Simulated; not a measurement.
## AgI: single-point calculation

System: AgI (Fm-3m, 2 atoms in the cell).
Method: DFT, LDA, plane waves, PAW, no spin polarisation.

The structure derives from an entry of the Crystallography Open Database. Figures and captions count atoms from 1; the log counts them from 0 in places.

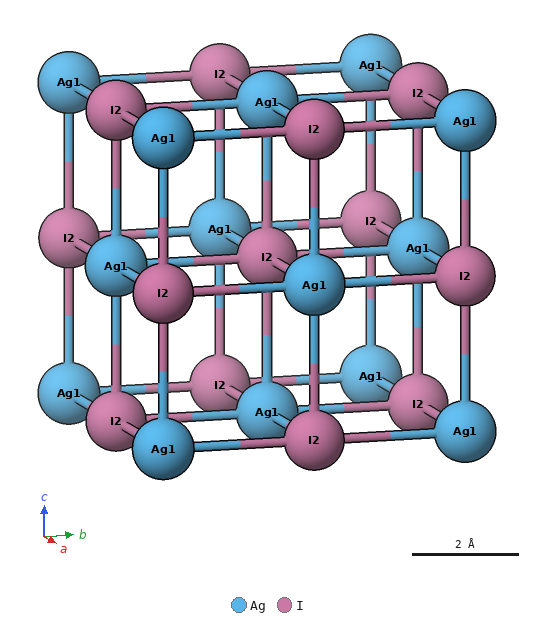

The structure (ball-and-stick view of the cell 4 times as large as that of the calculation, set on its symmetry axes, seen slightly off an axis; atoms are numbered from 1 in the order of the input). An atom can appear more than once, as a periodic image. Near neighbours in the periodic cell (some may lie outside the picture): Ag has 6 I at 2.99 Å; I has 6 Ag at 2.99 Å.

**Summary**

```csv
quantity,value
outcome,converged
space group (tolerance 0.01 Å),Fm-3m (225)
electrons treated,36
free energy,−14814.2200 eV
Fermi energy,10.265 eV
pressure,−2.14 GPa
largest force (length of the vector),under 0.001 eV/Å
hardware,"1 thread of Intel Xeon (Sapphire Rapids), 32 GiB of memory available, shared host"
wall time,3.4 s
peak memory,0.44 GiB
```

**Notes**

Settings chosen away from the usual ones: basis.ecutrho_ratio = 4. The program warns: the field gradients leave out spin–orbit coupling.

**The input**
```yaml
crystal:
  lattice:
    - [0.0, 2.992501731, 2.992501731]
    - [2.992501731, 0.0, 2.992501731]
    - [2.992501731, 2.992501731, 0.0]
  atoms:
    - { symbol: Ag, position: [0.0, 0.0, 0.0] }
    - { symbol: I, position: [0.5, 0.5, 0.5] }
kpoints:
  mp_grid: { grid: [8, 8, 8] }
scf:
  occupations: { method: fermi_dirac, width: 0.02 }
hamiltonian:
  xc: lda
  pseudopotentials: { kind: paw }
output:
  forces: true
  stress: true
  eigenvalues: true
  efg: { contact_densities: true }
  write_density: true
  write_potential: true
  elf: true
  volumetric_format: npy
basis:
  ecutrho_ratio: 4
```

Run as:
```bash
dft run input.yaml --threads 1 --pin off --max-ram 2048MiB --backend cpu --events-out ev --progress --plain --runs-dir out
```

**Output**
```
Ag, I: output.efg is read without spin–orbit coupling, which moves field gradients at and beside such atoms by some per cent and up to a factor of two; PAW files take it under magnetization.noncollinear and magnetization.spin_orbit
Engine: dft, x86_64-unknown-linux-gnu
Pseudopotentials: kind: paw
Pseudopotential: Ag, paw, valence charge 19, recommended cutoff 420 eV (normal), Ag.paw
Pseudopotential: I, paw, valence charge 17, recommended cutoff 420 eV (normal), I.paw
Functional definition: SPW92
  exchange = slater_x
  correlation = pw_c
Crystal: 2 atoms, lattice volume = 53.596 Å³
Basis set: ecut = 420 eV, 1067 PW (Γ)
Bands: 22, of which v1, the nominal top of the filled ones, is band 18 counted from 1 (17 counted from 0)
Symmetry: 48 space group operations
Space group: Fm-3m (ITA 225), of the structure as read, at distance tolerance 3.8e-5 Å
k-points: 29 of 512
Non-local potential: Ag, projectors of the file, l = 0: 3, l = 1: 2, l = 2: 2, l = 3: 1
Non-local potential: I, projectors of the file, l = 0: 2, l = 1: 2, l = 2: 2, l = 3: 2
PAW form: soft (Blöchl's): semilocal exchange-correlation on the pseudo side does not see the compensation charge
PAW frozen core: Ag, regenerated for the run's functional, and the local potential with it (the file was generated under x = pbe(κ = 0.804, μ = 0.2195149727645171), c = pbe(β = 0.06672455060314922))
PAW frozen core: I, regenerated for the run's functional, and the local potential with it (the file was generated under x = pbe(κ = 0.804, μ = 0.2195149727645171), c = pbe(β = 0.06672455060314922))
PAW one-centre angular grid: Ag, 590 points (default); XC on 64 Gauss nodes
PAW one-centre angular grid: I, 590 points (default); XC on 64 Gauss nodes
Initial density: superposition of atomic densities (neutral atoms: chi_scale 0, normalization atom), corrected by the library's trained network
Initial wavefunctions: pseudopotential atomic-orbital guess
Functional: x = slater, c = lda
SCF iter   1: F=—  HF=-14814.229750 eV  |F-HF|=—  |Δ(HF+E_count)|=         —  Δρ=8.59e-3  dr2=3.00e-2  ethr=1.77e-3  ⟨swp⟩=6.2  Hψ=3063  notcnv=0
preconditioner: auto → none  [insulator: Δε(μ)=0.208 eV  Ē_g=9.726 eV  σ=0.020 eV  W_gap=0.99  n_scr=14 (ndim 8)  ℏωp=21.5 eV  f_vac=0.034  D(μ)=0.01/eV (n_scr^D=0)  ε∞_Penn≈5.9]
SCF iter   2: F=—  HF=-14814.221785 eV  |F-HF|=—  |Δ(HF+E_count)|=   7.96e-3  Δρ=4.16e-3  dr2=6.25e-3  ethr=8.34e-5  ⟨swp⟩=2.9  Hψ=1514  notcnv=0
SCF iter   3: F=—  HF=-14814.220093 eV  |F-HF|=—  |Δ(HF+E_count)|=   1.69e-3  Δρ=1.73e-3  dr2=6.48e-4  ethr=1.73e-5  ⟨swp⟩=2.4  Hψ=1267  notcnv=0
SCF iter   4: F=—  HF=-14814.219989 eV  |F-HF|=—  |Δ(HF+E_count)|=   1.04e-4  Δρ=5.28e-4  dr2=5.62e-5  ethr=1.80e-6  ⟨swp⟩=2.0  Hψ=730  notcnv=0
SCF iter   5: F=—  HF=-14814.219984 eV  |F-HF|=—  |Δ(HF+E_count)|=   5.30e-6  Δρ=3.38e-5  dr2=5.26e-7  ethr=1.56e-7  ⟨swp⟩=1.0  Hψ=638  notcnv=0
SCF iter   6: F=-14814.219984 eV  HF=-14814.219984 eV  |F-HF|=4.52e-8  |Δ(HF+E_count)|=   5.47e-8  Δρ=8.92e-6  dr2=5.25e-8  ethr=2.78e-10  ⟨swp⟩=10.4  Hψ=4578  notcnv=0
SCF 1 converged in 6 iterations: F = -14814.219984 eV  dr2 = 5.25e-8
  greatest PAW one-centre occupation: 1.002 electrons in one spin orbital (limit 2), on the Ag atom at site 0 (counted from 0), in its partial waves of l = 0
SCF converged after 6 iterations
Free energy (F): -14814.219984 eV
Harris-Foulkes:  -14814.219984 eV  (|F-HF|=4.52e-8)
Internal energy: -14814.219978 eV  (E = F + TS)
E sigma→0 (E₀):  -14814.219981 eV
Entropy (-TS):   -0.000006 eV (-0.003 meV/atom)
Fermi energy:    10.265450 eV
--- Per-component energies (eV) ---
  E_band       = -668.935515
  E_kinetic    = 718.514954
  E_local      = -4533.925084  (includes V_loc(G=0)·N_el)
  E_nonlocal   = 3.516876
  E_hartree    = 2170.673305
  E_xc         = -309.937408
  E_vxc        = -361.904102  (∫ρ·V_xc dr)
  E_paw        = -8432.647244  (= ΣΔE_a)
  E_vpaw       = -836.493390  (= ΣTr[D̂ρ^β])
  E_aug_tail   = 0.000357  (compensation charges beyond the density's cutoff)
  E_ewald      = -4431.921755
  E_core_change = 1.506023  (= ΣΔE_core)
  E_smearing   = -0.000006  (= −TS)
  E_closure    = 0.000000  (closes the sum)
  Σ components = -14814.219984   (vs F -14814.219984, Δ=0.00e0)
--- Forces (eV/Å), atoms counted from 1 ---
  atom   1  Ag    -0.00000000     0.00000000     0.00000000
  atom   2  I      0.00000000    -0.00000000    -0.00000000
  max |Σ_I F_I| component: 5.56e-29 eV/Å
--- Stress (GPa, compression-positive) ---
       -2.141345       0.000000      -0.000000
        0.000000      -2.141345      -0.000000
       -0.000000       0.000000      -2.141345
  P = ⅓ Tr σ = -2.1413 GPa (-21.413 kbar)
--- PAW observables at the nuclei: V_zz in 10²¹ V/m², potentials from the cell's mean, atoms counted from 1 ---
  atom   1  Ag V_zz =    -0.000000   η = 0.0000   by run symmetry: forbidden
            electrostatic potential = -7477.344803 V   contact ρ = 944505.729362 e/Å³
  atom   2  I  V_zz =    +0.000000   η = 0.0000   by run symmetry: forbidden
            electrostatic potential = -8891.077139 V   contact ρ = 1597667.129039 e/Å³
--- Band table (eV; the first three rows and the last of 29) ---
  k-point 0: bands = ["-80.5772", "-44.1584", "-44.1584", "-44.1584", "-34.8221", "-34.8221", "-34.8198", "-34.8198", "-34.8198", "-3.3510", "6.5497", "6.5497", "6.5968", "6.5968", "6.5968", "8.5844", "8.5844", "8.5844", "10.9323", "18.2559", "18.2559", "18.2559"]
  k-point 1: bands = ["-80.5771", "-44.1585", "-44.1584", "-44.1584", "-34.8220", "-34.8220", "-34.8197", "-34.8197", "-34.8197", "-3.2610", "6.3452", "6.3452", "6.4583", "6.6284", "6.6284", "7.8154", "8.8589", "8.8589", "11.8851", "17.0199", "17.8403", "17.8403"]
  k-point 2: bands = ["-80.5771", "-44.1588", "-44.1585", "-44.1585", "-34.8219", "-34.8219", "-34.8197", "-34.8196", "-34.8196", "-3.0267", "5.7206", "5.9675", "5.9675", "6.7174", "6.7174", "7.2462", "9.4112", "9.4112", "13.0758", "16.0682", "16.5781", "16.5781"]
  k-point 28: bands = ["-80.5771", "-44.1590", "-44.1590", "-44.1588", "-34.8221", "-34.8217", "-34.8195", "-34.8195", "-34.8190", "-2.5352", "5.5625", "5.8643", "5.8643", "6.9492", "7.0597", "7.2570", "7.2570", "7.8543", "13.1686", "15.8907", "17.0111", "17.0111"]
```

**File v_z.tsv**
```
# z_ang	v_es[eV]	v_tot[eV]
# format = dft-planar-average/11
# xc	lda
# density_cutoff_ev	1680
# datasets	Ag=:simpson_from_first_knot:soft:shift=-2132924	I=:simpson_from_first_knot:soft:shift=-2678021
# lattice	0.000000000	2.992501731	2.992501731
# lattice	2.992501731	0.000000000	2.992501731
# lattice	2.992501731	2.992501731	0.000000000
# sites	2
# site	47	0.000000000	0.000000000	0.000000000
# site	53	2.992501731	2.992501731	2.992501731
0.000000	6.695718e0	-3.988282e0
0.141068	6.799079e0	-3.849667e0
0.282136	7.094376e0	-3.454997e0
0.423204	7.537189e0	-2.865981e0
0.564272	8.057602e0	-2.175944e0
0.705339	8.548955e0	-1.516998e0
0.846407	8.864381e0	-1.061912e0
0.987475	8.935817e0	-9.032125e-1
1.128543	8.821579e0	-1.002010e0
1.269611	8.615310e0	-1.272460e0
1.410679	8.440561e0	-1.578354e0
1.551747	8.439253e0	-1.743849e0
1.692815	8.627202e0	-1.711726e0
1.833882	8.908558e0	-1.547278e0
1.974950	9.154840e0	-1.368247e0
2.116018	9.251923e0	-1.292327e0
2.257086	9.154840e0	-1.368247e0
2.398154	8.908558e0	-1.547278e0
2.539222	8.627202e0	-1.711726e0
2.680290	8.439253e0	-1.743849e0
2.821358	8.440561e0	-1.578354e0
2.962426	8.615310e0	-1.272460e0
3.103493	8.821579e0	-1.002010e0
3.244561	8.935817e0	-9.032125e-1
3.385629	8.864381e0	-1.061912e0
3.526697	8.548955e0	-1.516998e0
3.667765	8.057602e0	-2.175944e0
3.808833	7.537189e0	-2.865981e0
3.949901	7.094376e0	-3.454997e0
4.090969	6.799079e0	-3.849667e0
```

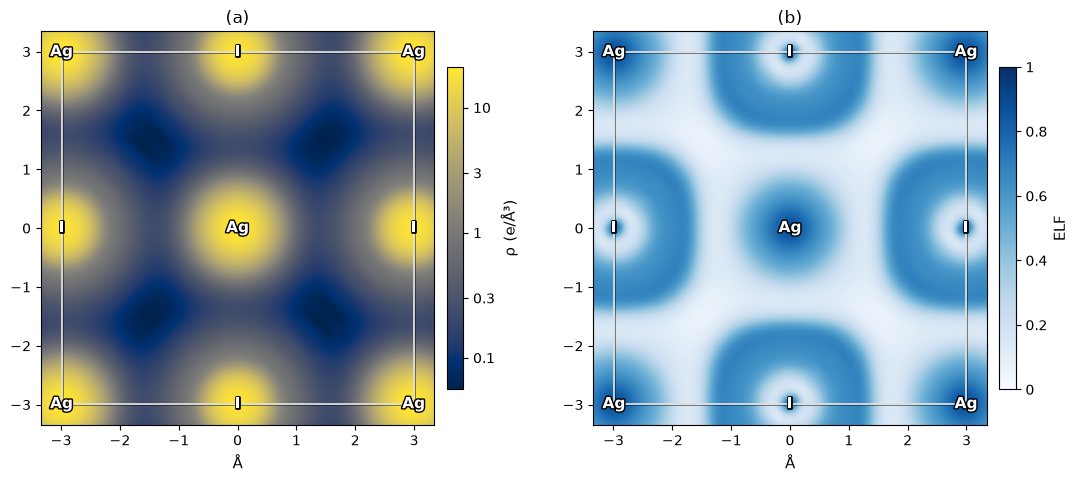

(a) valence charge density (pseudo); (b) ELF on the (100) plane of the conventional cell. The section cuts through Ag and I sites. Ag–I (2.99 Å): ρ is about 0.24 e/Å³ halfway; the ELF peaks at about 0.65 in the valence shell of I, 1.1 Å from its nucleus, and drops to about 0.15 between the two atoms. Away from the nuclei the density in this plane falls to 0.06 e/Å³ at its lowest. The strong features right at Ag lie inside the PAW spheres (semicore, d or f shells) and say nothing about bonding. The fields are those of the smooth PAW valence density.
